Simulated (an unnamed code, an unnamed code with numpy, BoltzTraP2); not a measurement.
## InP: Seebeck coefficient, 300 K against p-type doping, fitted and tested on a withheld row

The database entry behind the starting cell differs from later determinations by our own check (0.1 to 0.3 % short, probably kX units), so it need not match the best structure at ambient conditions.

System: InP, 1 In and 1 P in the cell, space group F-43m. Cell as run: a = 4.144, b = 4.144, c = 4.144 Å, angles 60.0, 60.0, 60.0°, 2 atoms. From the study “InP: band edges, effective masses and transport”.

Method: DFT PBEsol, scalar-relativistic, plane waves, PAW (unnamed code). Settings shared by all rows: cutoff 420 eV, Gaussian occupations. The valence top is 3-fold degenerate, so holes have several branches whose masses depend on direction. Spin–orbit coupling, left out here, would split a branch off, which lowers the hole density of states and the p-type Seebeck coefficient. Semilocal functionals usually give gaps that are too small, and light masses that are too light along with them. Spin–orbit coupling is left out, which can shift and split bands of the heavier elements.

Boltzmann transport in rigid bands with a constant relaxation time, without phonon drag. Mean of the diagonal.

Results; the value marked ? is withheld:

```csv
p-type doping (cm⁻³),"Seebeck coefficient, 300 K (μV/K)"
1.000e17,751.9
1.000e18,553.6
3.000e18,?
1.000e19,356.4
3.000e19,264.1
1.000e20,166.3
3.000e20,88.9
1.000e21,43.6
```

**Question.** Choose a law, fit it, and give the withheld Seebeck coefficient, 300 K (p-type doping = 3.000e18 cm⁻³).

**Law.** For a non-degenerate semiconductor the Seebeck coefficient moves by (k/e) ln 10 = 198 μV/K for each decade of carriers, a straight line in log10 n. Only rows with |S| over 200 μV/K (a picked bound, near the onset of degeneracy) and past any maximum of |S| are used. In symbols, S = c0 + c1 log10 n, with Seebeck coefficient, 300 K in μV/K.

**Fit.** Least squares on 4 rows: the means are 18.3693 for log10 n and 481.5 for the value; the sums about the means are Sxx = 3.63615 and Sxy = -716.6. So c1 = Sxy/Sxx = -197.077 and c0 = 481.5 − c1 × 18.3693 = 4101.65.

```csv
p-type doping (cm⁻³),log10 n,computed,fit,computed − fit
1.000e17,17,751.9,751.34,0.56
1.000e18,18,553.6,554.26,-0.66
1.000e19,19,356.4,357.19,-0.79
3.000e19,19.477,264.1,263.18,0.92
```

The slope is -197 μV/K a decade, 99 % of the non-degenerate 198.

**Prediction.** At p-type doping = 3.000e18 cm⁻³, log10 n = 18.477, so the law predicts 460.26 μV/K. The computed value is 459.2 μV/K, 1.06 below the prediction (0.2 % of it). The row lies between fitted rows, so this is an interpolation. The miss is 1.4 times the rms residual of the fit, 0.74.

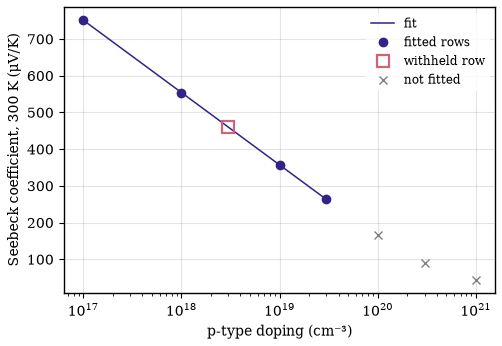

The rows, the fitted law and the withheld row.

Wall times in the study that this comes from, which may hold more runs than are used here (InP, 2 atoms), all on 4 threads of Arm Neoverse V2, shared host:

| program | run | level | k-mesh | cutoff | dense mesh | runs | wall time |
| --- | --- | --- | --- | --- | --- | --- | --- |
| unnamed code | SCF | PBEsol | 6×6×6 to 8×8×8 | 420 eV to 952.4 eV | – | 4 | 0.47 to 1.6 s each |
| unnamed code | SCF, dense-mesh levels and bands, from a saved state | PBEsol | 8×8×8 | 420 eV to 952.4 eV | 16×16×16 to 20×20×20 | 3 | 2.7 to 9.4 s each |
| unnamed code | SCF and states at listed k-points, from a saved state | PBEsol | 8×8×8 | 420 eV to 952.4 eV | – | 3 | 2.4 to 9.2 s each |
| BoltzTraP2 | BoltzTraP2 interpolation and integration | PBEsol | – | – | 16×16×16 to 20×20×20 | 3 | 3.8 to 5.5 s each |
| unnamed code | SCF and states at listed k-points | PBEsol | 6×6×6 to 8×8×8 | 420 eV | – | 8 | 0.69 to 1.8 s each |
| unnamed code | relaxation of atoms and states at listed k-points | PBEsol | 6×6×6 to 8×8×8 | 420 eV | – | 4 | 2.1 to 4.9 s each |
| unnamed code | DFPT phonons | PBEsol | 8×8×8 | 420 eV | – | 1 | 14 s |
| unnamed code | SCF | LDA | 8×8×8 | 420 eV | – | 1 | 0.72 s |
| unnamed code | SCF, dense-mesh levels and bands, from a saved state | LDA | 8×8×8 | 420 eV | 16×16×16 | 1 | 2.6 s |
| unnamed code | SCF and states at listed k-points, from a saved state | LDA | 8×8×8 | 420 eV | – | 1 | 2.4 s |
| BoltzTraP2 | BoltzTraP2 interpolation and integration | LDA | – | – | 16×16×16 | 1 | 4.4 s |
| unnamed code | SCF and states at listed k-points | LDA | 8×8×8 | 420 eV | – | 4 | 0.91 to 1.6 s each |
| unnamed code | relaxation of atoms and states at listed k-points | LDA | 8×8×8 | 420 eV | – | 2 | 3.7 s each |
| unnamed code | SCF | PBE | 8×8×8 | 420 eV | – | 1 | 0.78 s |
| unnamed code | SCF, dense-mesh levels and bands, from a saved state | PBE | 8×8×8 | 420 eV | 16×16×16 | 1 | 2.5 s |
| unnamed code | SCF and states at listed k-points, from a saved state | PBE | 8×8×8 | 420 eV | – | 1 | 2.4 s |
| BoltzTraP2 | BoltzTraP2 interpolation and integration | PBE | – | – | 16×16×16 | 1 | 4.5 s |
| unnamed code | SCF and states at listed k-points | PBE | 6×6×6 | 420 eV | – | 4 | 0.63 to 1 s each |
| unnamed code | relaxation of atoms and states at listed k-points | PBE | 6×6×6 | 420 eV | – | 2 | 2.4 to 2.7 s each |
| unnamed code | SCF | r2SCAN | 8×8×8 | 500 eV | – | 1 | 1.8 s |
| unnamed code | SCF, dense-mesh levels and bands, from a saved state | r2SCAN | 8×8×8 | 500 eV | 14×14×14 | 1 | 4.6 s |
| unnamed code | SCF and states at listed k-points, from a saved state | r2SCAN | 8×8×8 | 500 eV | – | 1 | 6.3 s |
| BoltzTraP2 | BoltzTraP2 interpolation and integration | r2SCAN | – | – | 14×14×14 | 1 | 4.4 s |
| unnamed code | SCF and states at listed k-points | r2SCAN | 6×6×6 | 500 eV | – | 4 | 1.6 to 2.5 s each |
| unnamed code | relaxation of atoms and states at listed k-points | r2SCAN | 6×6×6 | 500 eV | – | 2 | 6.7 to 7.8 s each |
| unnamed code | SCF | PBEsol, spin-orbit | 8×8×8 | 420 eV | – | 1 | 3.1 s |
| unnamed code | SCF, dense-mesh levels and bands, from a saved state | PBEsol, spin-orbit | 8×8×8 | 420 eV | 14×14×14 | 1 | 11 s |
| unnamed code | SCF and states at listed k-points, from a saved state | PBEsol, spin-orbit | 8×8×8 | 420 eV | – | 1 | 12 s |
| BoltzTraP2 | BoltzTraP2 interpolation and integration | PBEsol, spin-orbit | – | – | 14×14×14 | 1 | 3.9 s |
| unnamed code | SCF and states at listed k-points | PBEsol, spin-orbit | 8×8×8 | 420 eV | – | 4 | 3 to 5.8 s each |
| unnamed code | relaxation of atoms and states at listed k-points | PBEsol, spin-orbit | 8×8×8 | 420 eV | – | 2 | 13 to 17 s each |
| unnamed code | SCF | r2SCAN, spin-orbit | 8×8×8 | 500 eV | – | 1 | 7.8 s |
| unnamed code | SCF, dense-mesh levels and bands, from a saved state | r2SCAN, spin-orbit | 8×8×8 | 500 eV | 14×14×14 | 1 | 21 s |
| unnamed code | SCF and states at listed k-points, from a saved state | r2SCAN, spin-orbit | 8×8×8 | 500 eV | – | 1 | 30 s |
| BoltzTraP2 | BoltzTraP2 interpolation and integration | r2SCAN, spin-orbit | – | – | 14×14×14 | 1 | 3.7 s |
| unnamed code | cell relaxation | PBEsol | 8×8×8 | 420 eV | – | 1 | 2.4 s |

[Launcher and loader lines and one remark on files are left out of these logs.]

[Logs are printed without paths, hosts, clocks, repeated set-up lines and the standing remarks that a program may print on its own settings, such as how far it seeks lower states.]

[Hosts, paths, dates, database ids (printed as entryN), source tags and the programs' standing remarks are cut or masked in the printed files.]
